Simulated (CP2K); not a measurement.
## Electronic structure of MnS in real space

Input

```
&GLOBAL
  PROJECT mns_scf
  RUN_TYPE ENERGY_FORCE
  PRINT_LEVEL LOW
&END GLOBAL
&FORCE_EVAL
  METHOD QS
  STRESS_TENSOR ANALYTICAL
  &DFT
    BASIS_SET_FILE_NAME BASIS_MOLOPT
    BASIS_SET_FILE_NAME BASIS_MOLOPT_UZH
    POTENTIAL_FILE_NAME GTH_POTENTIALS
    UKS T
    MULTIPLICITY 9
    &MGRID
      CUTOFF 500
      REL_CUTOFF 60
      NGRIDS 4
    &END MGRID
    &QS
      METHOD GPW
      EPS_DEFAULT 1.0E-9
    &END QS
    &KPOINTS
      SCHEME MONKHORST-PACK 7 7 7
      GAMMA_CENTERED T
      SYMMETRY T
      SYMMETRY_BACKEND SPGLIB
    &END KPOINTS
    &SCF
      SCF_GUESS ATOMIC
      EPS_SCF 1.0E-6
      MAX_SCF 150
      ADDED_MOS 20 28
      CHOLESKY OFF
      EPS_EIGVAL 1.0E-7
      &DIAGONALIZATION ON
        ALGORITHM STANDARD
      &END DIAGONALIZATION
      &MIXING ON
        METHOD PULAY_MIXING
        ALPHA 0.4
        BETA 1.5
        NBUFFER 6
      &END MIXING
      &SMEAR ON
        METHOD FERMI_DIRAC
        ELECTRONIC_TEMPERATURE [K] 580.226
      &END SMEAR
    &END SCF
    &XC
      &XC_FUNCTIONAL
        &PBE
          PARAMETRIZATION PBESOL
        &END PBE
      &END XC_FUNCTIONAL
    &END XC
    &PRINT
      &KPOINTS ON
      &END KPOINTS
      &MULLIKEN ON
      &END MULLIKEN
      &MO ON
        ENERGIES T
        OCCUPATION_NUMBERS T
        &EACH
          QS_SCF 0
        &END EACH
        ADD_LAST NUMERIC
      &END MO
      &E_DENSITY_CUBE ON
        STRIDE 2
      &END E_DENSITY_CUBE
      &V_HARTREE_CUBE ON
        STRIDE 2
      &END V_HARTREE_CUBE
      &ELF_CUBE ON
        STRIDE 2
      &END ELF_CUBE
    &END PRINT
  &END DFT
  &SUBSYS
    &CELL
      A 7.3666384464 0.0000000000 0.0000000000
      B 1.8416596116 3.1898480175 0.0000000000
      C 1.8416596116 1.0632826725 3.0074175522
      PERIODIC XYZ
    &END CELL
    &COORD
      SCALED
      Mn  0.0000000000 0.0000000000 0.0000000000
      Mn  0.5000000000 0.0000000000 0.0000000000
      S   0.2500000000 0.5000000000 0.5000000000
      S   0.7500000000 0.5000000000 0.5000000000
    &END COORD
    &KIND Mn
      BASIS_SET DZVP-MOLOPT-SR-GTH-q15
      POTENTIAL GTH-PBE-q15
      MAGNETIZATION 4.0
    &END KIND
    &KIND S
      BASIS_SET DZVP-MOLOPT-PBE-GTH-q6
      POTENTIAL GTH-PBE-q6
      POTENTIAL_FILE_NAME POTENTIAL_UZH
    &END KIND
    &PRINT
      &ATOMIC_COORDINATES ON
      &END ATOMIC_COORDINATES
      &CELL ON
      &END CELL
    &END PRINT
  &END SUBSYS
  &PRINT
    &FORCES ON
    &END FORCES
    &STRESS_TENSOR ON
    &END STRESS_TENSOR
  &END PRINT
&END FORCE_EVAL
```

Command:

```sh
OMP_NUM_THREADS=1 cp2k.psmp -i mns_scf.inp -o mns_scf.out
```

Space group Fm-3m; computed pressure about −6 GPa in this cell; spin-polarised.

All numbers below come from Kohn-Sham DFT of a periodic cell, PBEsol, GTH-PBE with UZH-DZVP basis (short-range sets on d metals) in CP2K 2026.2.

Core electrons are replaced by pseudopotentials, and the valence fields are smoothed inside the atomic spheres.

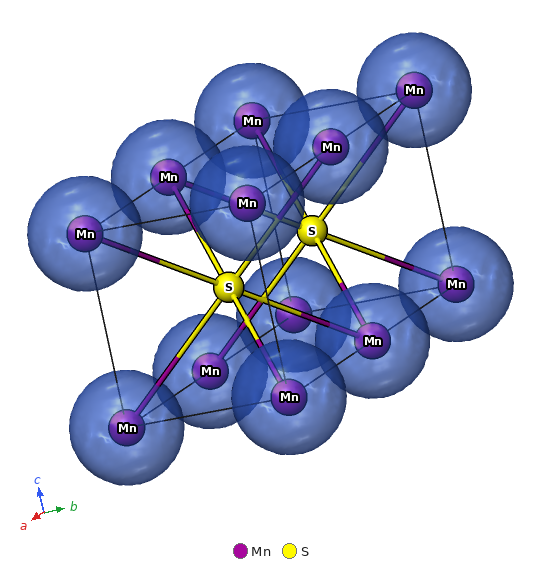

Figure 1. Isosurface of the spin density (up minus down) at +0.4 e/Å³ (blue), seen slightly off an axis. Sticks mark near contacts.

Question: Describe the spin distribution.

Answer: The spin density sits on Mn: +4.7 μB (×2) in one cell of 4 atoms, with smaller moments on other sites: S (up to +0.06 μB): parallel moments (a ferromagnetic arrangement) in this solution. The cell of the calculation (4 atoms) carries 9.6 μB of net spin moment.

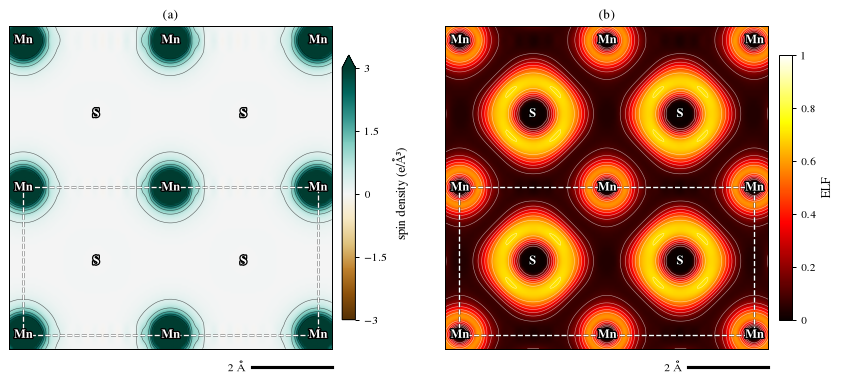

Figure 2. (a) spin density (up minus down); (b) electron localisation function of the up spins on the (011) plane of the calculation cell.

Question: Describe what can be read from this map.

Answer:
- The section cuts through Mn and S sites.
- Mn–S (2.60 Å): the ELF peaks at about 0.70 in the valence shell of S, 0.8 Å from its nucleus, and drops to about 0.05 between the two atoms.
- The features right at Mn lie inside the core regions, where the map follows smoothed inner orbitals and isn't to be read closely.

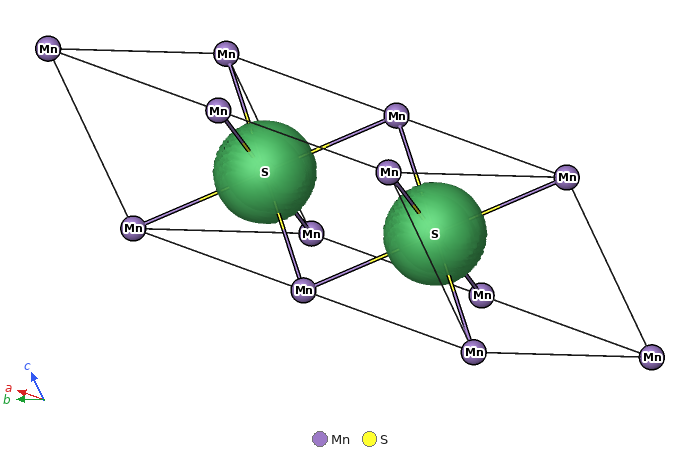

Figure 3. Isosurface of the ELF of the up spins at 0.65 (green), seen at an oblique angle. Core shells and regions of very low density are left out. Sticks mark near contacts.

Question: Identify the bonds, lone pairs and shells in this picture.

Answer: The surface consists of two regions wrapped around S (the valence shell of each), counted in one cell of 4 atoms. Any copies at cell faces, edges or corners count once.

Time and hardware: the PBEsol single point behind this (4 atoms in its input) took 76 s of wall time on one thread of Arm Neoverse V1. The host was shared with other jobs.
